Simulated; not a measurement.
**LiF (Fm-3m): V_Li, q = −1**

One charge state (−1) of a vacancy in LiF (Fm-3m), run in a cell of 96 host atoms with 1 Li taken out.

Calculated with an electronic-structure code; plane-wave PAW DFT, PBEsol; relaxation and single points of a defect supercell at fixed charge in a uniform background.

## 1. The starting structure

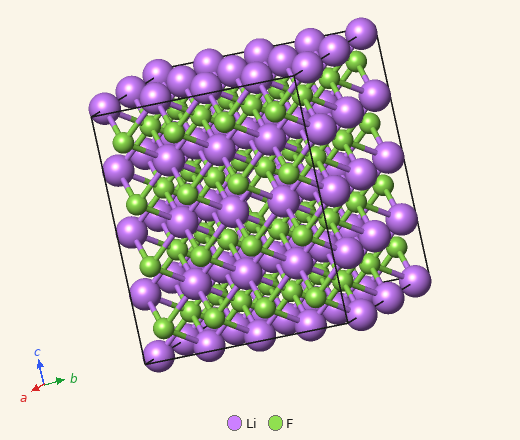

The starting structure, seen slightly off an axis (lithium purple, fluorine green). Some periodic images of atoms are drawn too.

The cell holds 95 atoms: 47 Li and 48 F. Cell: a = 8.499 Å, b = 11.332 Å, c = 11.332 Å, α = 60.0°, β = 60.0°, γ = 60.0°. It derives from LiF (space group Fm-3m). Nearest the centre at fractional (0.667, 0.500, 0.500): F54 at 2.00 Å, F46 at 2.00 Å, F52 at 2.00 Å, F76 at 2.00 Å, F78 at 2.00 Å, F84 at 2.00 Å, Li86 at 2.83 Å, Li92 at 2.83 Å. The cell carries charge −1.

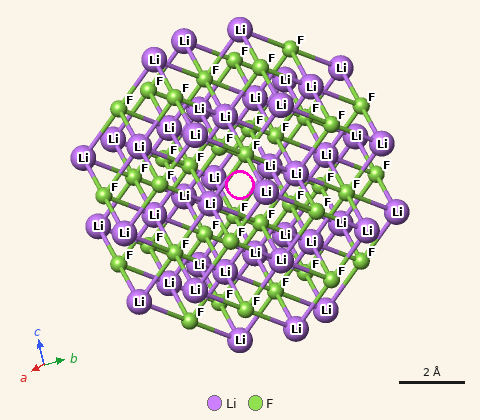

The atoms within 5 Å of the centre. A ring marks the centre wherever it is empty.

Screening for the image-charge correction: ε∞ = 2.09, ε0 = 9.46, from a response run on this crystal (DFPT, PBEsol) at that run's own cell.

The cell's shortest repeat is 8.5 Å.

## 2. Relaxation, PBEsol

Random displacements of about 0.05 Å break the site symmetry at the start, so that the relaxation can reach a distorted minimum if there is one. Forces are taken at one point at (¼, ¼, ¼). The cell holds 1 electron more than the neutral one, with a uniform background that keeps it neutral on the whole.

qm1.relax/input.yaml

```yaml
crystal:
  lattice:
    - [0.0, 2.00329385, 2.00329385]
    - [2.00329385, 0.0, 2.00329385]
    - [2.00329385, 2.00329385, 0.0]
  atoms:
    - { symbol: Li, position: [0.0, 0.0, 0.0] }
    - { symbol: F, position: [0.5, 0.5, 0.5] }
  supercell: [3, 4, 4]
  defects: [{ vacancy: 84 }]
total_charge: -1
basis:
  ecutwfc: 420
  xc_grid: 2
hamiltonian:
  xc: pbesol
  pseudopotentials: { kind: paw, paw: { folder: soft_1 }, xc_functional: pbe }
kpoints:
  mp_grid: { grid: [1, 1, 1], shift: [0.25, 0.25, 0.25] }
scf:
  occupations: { method: fixed }
  max_iter: 100
output:
  forces: true
  charged_corrections: { epsilon: 2.09, static_epsilon: 9.46 }
relax:
  f_tol: 0.02
  max_steps: 80
  random_displacement: { amplitude: 0.05, seed: 1054 }
checkpoint:
  write: "../qm1.relax.run"
  compress: false
  write_wavefunctions: true
  write_every: 100000
```

Started as:

```console
> dft run input.yaml --threads 4 --pin off --max-ram 7536MiB --backend cpu --events-out ev --progress --plain --runs-dir out
```

Numbers of over 12 decimals in the logs are rounded to 6 here.

The log of the run:

```text
[... repeated set-up lines and file paths are left out, and long positions are rounded to six places ...]
Engine: dft, aarch64-unknown-linux-gnu
Pseudopotentials: kind: paw
Pseudopotential: Li, paw, valence charge 3, recommended cutoff 420 eV (normal), soft_1/Li.paw
Pseudopotential: F, paw, valence charge 7, recommended cutoff 420 eV (normal), soft_1/F.paw
Functional definition: PBEsol
  exchange = pbesol_x
  correlation = pbesol_c
Crystal: 95 atoms, lattice volume = 771.801 Å³
Basis set: ecut = 420 eV, 15053 PW (Γ), exchange–correlation on 120×160×160 points (8 copies of the dense FFT grid, shifted against one another)
Bands: 334, of which v1, the nominal top of the filled ones, is band 239 counted from 1 (238 counted from 0)
Symmetry: 1 space group operations
k-points: 1
Non-local potential: Li, projectors of the file, l = 0: 3, l = 1: 2, l = 2: 1
Non-local potential: F, projectors of the file, l = 0: 2, l = 1: 2, l = 2: 1
PAW form: soft (Blöchl's): semilocal exchange-correlation on the pseudo side does not see the compensation charge
PAW frozen core: F, regenerated for the run's functional, and the local potential with it (the file was generated under x = pbe(κ = 0.804, μ = 0.219515), c = pbe(β = 0.066725))
PAW one-centre angular grid: Li, 110 points (default); XC on 64 Gauss nodes
PAW one-centre angular grid: F, 110 points (default); XC on 64 Gauss nodes
Initial density: superposition of atomic densities (chi_scale 0.1, normalization cell, long waves kept (reshape's long-wave potential 0.28 eV rms))
Initial wavefunctions: pseudopotential atomic-orbital guess
Functional: x = pbesol(κ = 0.804, μ = 0.123457), c = pbesol(β = 0.046)
SCF iter   1: F=—  HF=-48100.047414 eV  |F-HF|=—  |Δ(HF+E_count)|=         —  Δρ=6.44e-2  dr2=1.86e1  ethr=3.10e-3  ⟨swp⟩=5.0  Hψ=1069  notcnv=0  defer=89
preconditioner: auto → Resta (q_TF=auto, 2.519 Å⁻¹)  ε∞=2.7  [insulator: Δε(μ)=6.914 eV  Ē_g=19.942 eV  n_scr=206 (ndim 8)  ℏωp=26.2 eV  f_vac=0.000  ε∞_Penn≈2.7]
SCF iter   2: F=—  HF=-48101.542972 eV  |F-HF|=—  |Δ(HF+E_count)|=    1.50e0  Δρ=3.32e-2  dr2=4.71e0  ethr=3.10e-3  ⟨swp⟩=2.0  Hψ=465  notcnv=0  defer=89
SCF iter   3: F=—  HF=-48102.741981 eV  |F-HF|=—  |Δ(HF+E_count)|=    1.20e0  Δρ=1.31e-2  dr2=8.80e-1  ethr=9.84e-4  ⟨swp⟩=3.0  Hψ=433  notcnv=0  defer=91
SCF iter   4: F=—  HF=-48102.878841 eV  |F-HF|=—  |Δ(HF+E_count)|=   1.37e-1  Δρ=1.81e-3  dr2=1.26e-2  ethr=1.84e-4  ⟨swp⟩=2.0  Hψ=391  notcnv=0  defer=93
SCF iter   5: F=—  HF=-48102.898077 eV  |F-HF|=—  |Δ(HF+E_count)|=   1.92e-2  Δρ=1.29e-3  dr2=7.01e-3  ethr=2.64e-6  ⟨swp⟩=2.0  Hψ=494  notcnv=0  defer=93
SCF iter   6: F=—  HF=-48102.897687 eV  |F-HF|=—  |Δ(HF+E_count)|=   3.90e-4  Δρ=1.39e-4  dr2=9.78e-5  ethr=1.47e-6  ⟨swp⟩=2.0  Hψ=397  notcnv=0  defer=93
SCF iter   7: F=—  HF=-48102.897853 eV  |F-HF|=—  |Δ(HF+E_count)|=   1.66e-4  Δρ=3.52e-5  dr2=9.61e-6  ethr=2.09e-9  ⟨swp⟩=4.0  Hψ=966  notcnv=0
SCF iter   8: F=-48102.897866 eV  HF=-48102.897868 eV  |F-HF|=1.65e-6  |Δ(HF+E_count)|=   1.44e-5  Δρ=2.69e-5  dr2=3.37e-6  ethr=2.01e-9  ⟨swp⟩=2.0  Hψ=883  notcnv=0
SCF 1 converged in 8 iterations: F = -48102.897866 eV  dr2 = 3.37e-6
  greatest PAW one-centre occupation: 1.000 electrons in one spin orbital (limit 2), on the Li atom at site 26 (counted from 0), in its partial waves of l = 0
relax step   1: F+E_penalty+E_count = -48102.89786611 eV  Δ(F+E_penalty+E_count) = +0.000e0 eV  max|allowed force component| = 1.185e0 eV/Å  Δτ_max = 0.0000 Å  (8 SCF iters, dr2 threshold 1.00e-5 eV, accepted)
[... the SCF cycles and remarks between the steps are left out from here to the last step ...]
relax step   2: F+E_penalty+E_count = -48103.76992476 eV  Δ(F+E_penalty+E_count) = -8.721e-1 eV  max|allowed force component| = 4.134e-1 eV/Å  Δτ_max = 0.1127 Å  (5 SCF iters, dr2 threshold 8.78e-5 eV, accepted)
relax step   3: F+E_penalty+E_count = -48104.14390622 eV  Δ(F+E_penalty+E_count) = -3.740e-1 eV  max|allowed force component| = 1.647e-2 eV/Å  Δτ_max = 0.1031 Å  (6 SCF iters, dr2 threshold 1.07e-5 eV, accepted)
iter 1 solved again at ethr=1.14e-9 eV; its pass at ethr=3.10e-3 eV (dr2=5.46e-6 eV) is discarded
SCF iter   1: F=—  HF=-48104.144447 eV  |F-HF|=—  |Δ(HF+E_count)|=         —  Δρ=3.61e-5  dr2=5.46e-6  ethr=1.14e-9  ⟨swp⟩=1.0  Hψ=813  notcnv=0  defer=88
SCF iter   2: F=—  HF=-48104.143909 eV  |F-HF|=—  |Δ(HF+E_count)|=   5.38e-4  Δρ=6.74e-6  dr2=2.70e-7  ethr=1.14e-9  ⟨swp⟩=2.0  Hψ=485  notcnv=0  defer=88
SCF iter   3: F=-48104.143909 eV  HF=-48104.143909 eV  |F-HF|=1.32e-7  |Δ(HF+E_count)|=   1.07e-7  Δρ=3.16e-6  dr2=8.79e-8  ethr=2.09e-11  ⟨swp⟩=4.0  Hψ=728  notcnv=0
SCF 4 converged in 3 iterations: F = -48104.143909 eV  dr2 = 8.79e-8
relax step   4: F+E_penalty+E_count = -48104.14390931 eV  Δ(F+E_penalty+E_count) = -3.094e-6 eV  max|allowed force component| = 1.651e-2 eV/Å  Δτ_max = 0.0000 Å  (3 SCF iters, accepted)
NSCF: frozen V_eff on 1 k-points
the band table was solved once a step of the walk had ended and its energy, with any forces and stress, was formed, with the checks that follow a solve (1506 applications of the Hamiltonian). They found nothing against the state; [...]
SCF converged after 3 iterations
Free energy (F): -48104.143909 eV
Harris-Foulkes:  -48104.143909 eV  (|F-HF|=1.32e-7)
Internal energy: -48104.143909 eV  (E = F + TS)
E sigma→0 (E₀):  -48104.143909 eV
Fermi energy:    1.009262 eV
--- Per-component energies (eV) ---
  E_band       = -5550.433545
  E_kinetic    = 10344.976072
  E_local      = -31239.120281  (includes V_loc(G=0)·N_el)
  E_nonlocal   = 3293.058204
  E_hartree    = 10823.148649
  E_xc         = -4118.275315
  E_vxc        = -5320.244024  (∫ρ·V_xc dr)
  E_paw        = -10582.479478  (= ΣΔE_a)
  E_vpaw       = -4275.444487  (= ΣTr[D̂ρ^β])
  E_aug_tail   = 0.046598  (compensation charges beyond the density's cutoff)
  E_ewald      = -26627.535604
  E_core_change = 2.037248  (= ΣΔE_core)
  E_smearing   = -0.000000  (= −TS)
  E_closure    = -0.000000  (closes the sum)
  E_deformation_potential = -15.570403  (in the stress; not in F)
  Σ components = -48104.143909   (vs F -48104.143909, Δ=0.00e0)
--- Forces (eV/Å), atoms counted from 1 ---
  atom   1  Li    -0.00096429     0.00280708    -0.00057630
  atom   2  F      0.00381764    -0.00023557    -0.00090482
  [... 10 atoms left out ...]
  atom  13  Li    -0.00240102     0.00803766     0.00095876
  [... 32 atoms left out ...]
  atom  46  F      0.00005098    -0.00168673    -0.00633980
  [... 5 atoms left out ...]
  atom  52  F     -0.00050857    -0.00876765    -0.00320650
  atom  53  Li    -0.00257918    -0.00367117    -0.00394128
  atom  54  F      0.01021169    -0.00182905    -0.00597154
  [... 21 atoms left out ...]
  atom  76  F     -0.00925560     0.00156850     0.00215371
  atom  77  Li    -0.01187060     0.00065593    -0.01308341
  atom  78  F     -0.00202781     0.00837143    -0.00064605
  [... 4 atoms left out ...]
  atom  83  Li    -0.01253275    -0.00599307    -0.00115621
  atom  84  F     -0.00311722    -0.00113075     0.00417961
  [... 11 atoms left out ...]
  max |Σ_I F_I| component: 3.51e-5 eV/Å
--- Charged-cell corrections in eV (Makov–Payne, q = -1.000 e, ε = 9.460) ---
  F (periodic)     = -48104.143909  (uncorrected; the corrections below are reported, never added to it)
  E_corr1          = +0.236387  (monopole, q²α_M/2εL)
  F Makov-Payne    = -48103.907522  (F + E_corr1; no measured alignment; for a localised charge, not one spread in a band: unchecked)
  no potential alignment in this run, which stands beside a crystal: run the host's input off dft write-host-input, and read the two finished runs by dft place-levels (neither reads a slab, a wire or a sheet, whose cell leaves a vacuum)
--- Band table (eV) ---
  k-point 0: bands = ["-39.3535", "-39.3427", "-39.3286", "-39.3279", [... 326 left out ...] "18.6114", "18.7341", "18.7835", "18.7947"]
--- Relaxed structure (4 steps of the walk, 4 accepted, 0 SCFs on fresh bases) ---
  F+E_penalty+E_count = -48104.14390931 eV   max|allowed force component| = 1.651e-2 eV/Å
  atoms:
    - { symbol: Li, position: [-0.000700, 5.004162431555725e-5, -1.2901998908719335e-5] }
    - { symbol: F, position: [0.166922, 0.124644, 0.124734] }
    [... 10 atoms left out ...]
    - { symbol: Li, position: [-0.011010, 0.258411, 0.499809] }
    [... 32 atoms left out ...]
    - { symbol: F, position: [0.490598, 0.368004, 0.632031] }
    [... 5 atoms left out ...]
    - { symbol: F, position: [0.490787, 0.632020, 0.368056] }
    - { symbol: Li, position: [0.342172, 0.500054, 0.500032] }
    - { symbol: F, position: [0.489912, 0.632405, 0.632339] }
    [... 21 atoms left out ...]
    - { symbol: F, position: [0.843438, 0.367566, 0.367582] }
    - { symbol: Li, position: [0.666467, 0.258997, 0.499765] }
    - { symbol: F, position: [0.842399, 0.367957, 0.631999] }
    [... 4 atoms left out ...]
    - { symbol: Li, position: [0.666391, 0.499997, 0.258749] }
    - { symbol: F, position: [0.842658, 0.631953, 0.367950] }
    [... 11 atoms left out ...]
```

Run time: 43 s. Hardware: 4 threads of Arm Neoverse V2, shared host; peak memory 1.7 GiB; 2.6 min of CPU time.

Step by step:

```tsv
step	energy less that of the first step (eV)	largest force component (eV/Å)
1	0.0000	1.1853
2	-0.8721	0.4134
3	-1.2460	0.0165
4	-1.2460	0.0165
```

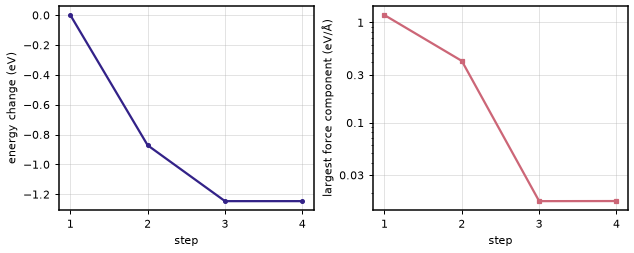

Energy and largest force along the relaxation.

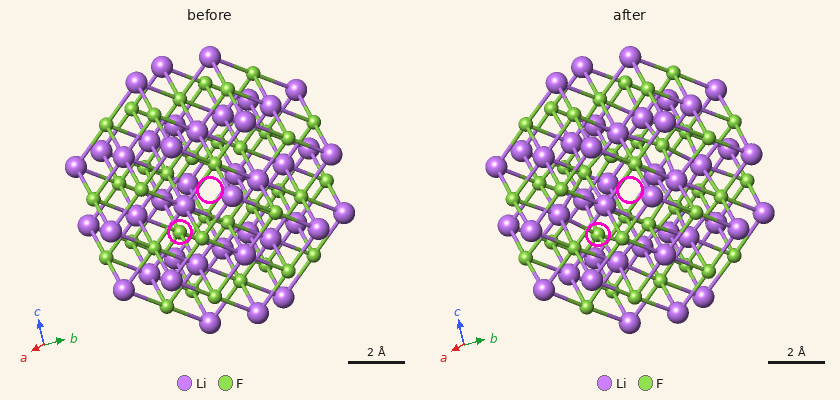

Before and after: the atoms that start within 5 Å of the centre. F76, which moves most, is ringed if it is among them. A ring with no atom in it marks the empty centre.

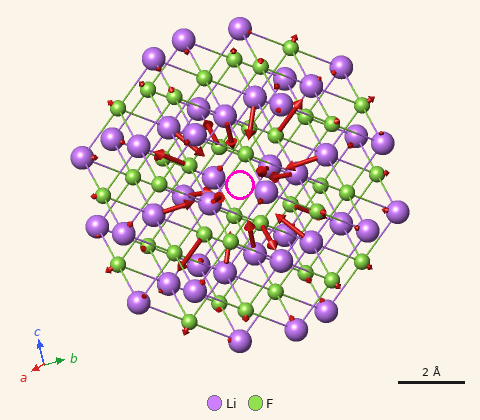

Displacements in the relaxation from the typed sites near the centre, exaggerated; the longest in the cell stands for 0.12 Å. A ring marks the centre wherever it is empty.

The atoms that moved most (Å, from the sites as typed, ahead of the random displacement):

```tsv
atom	dx	dy	dz	length
F76	-0.119	0.001	0.002	0.119
F54	0.118	-0.002	-0.001	0.118
F84	0.000	-0.001	0.112	0.112
F46	0.001	0.000	-0.112	0.112
F52	0.001	-0.111	0.001	0.111
F78	0.000	0.110	-0.002	0.110
Li79	0.000	-0.075	0.073	0.104
Li90	0.000	0.074	-0.073	0.104
```

The largest force component ends at 0.0165 eV/Å, within the tolerance of 0.02 eV/Å. The energy fell by 1.25 eV, counted from the randomly displaced start.

The atoms nearest to the centre after the run:

```tsv
atom	distance (Å)
F78	2.114
F52	2.114
F84	2.115
F46	2.116
F54	2.121
F76	2.122
Li90	2.729
Li79	2.729
Li77	2.733
Li92	2.735
Li83	2.735
Li55	2.735
Li61	2.736
Li86	2.737
Li19	2.738
Li13	2.739
```

(Part 1 of 2 ends here.)

[Logs are printed without paths, hosts, clocks, repeated set-up lines and the standing remarks that a program may print on its own settings, such as how far it seeks lower states.]

[Hosts, paths, dates, database ids (printed as entryN), source tags and the programs' standing remarks are cut or masked in the printed files.]

[A defect's name tells the site on which it was built; relaxed atoms can leave that site.]

[For some hosts the program warned that the k-mesh of the response run may be too coarse for force constants and the static dielectric constant; such warnings are not shown here.]
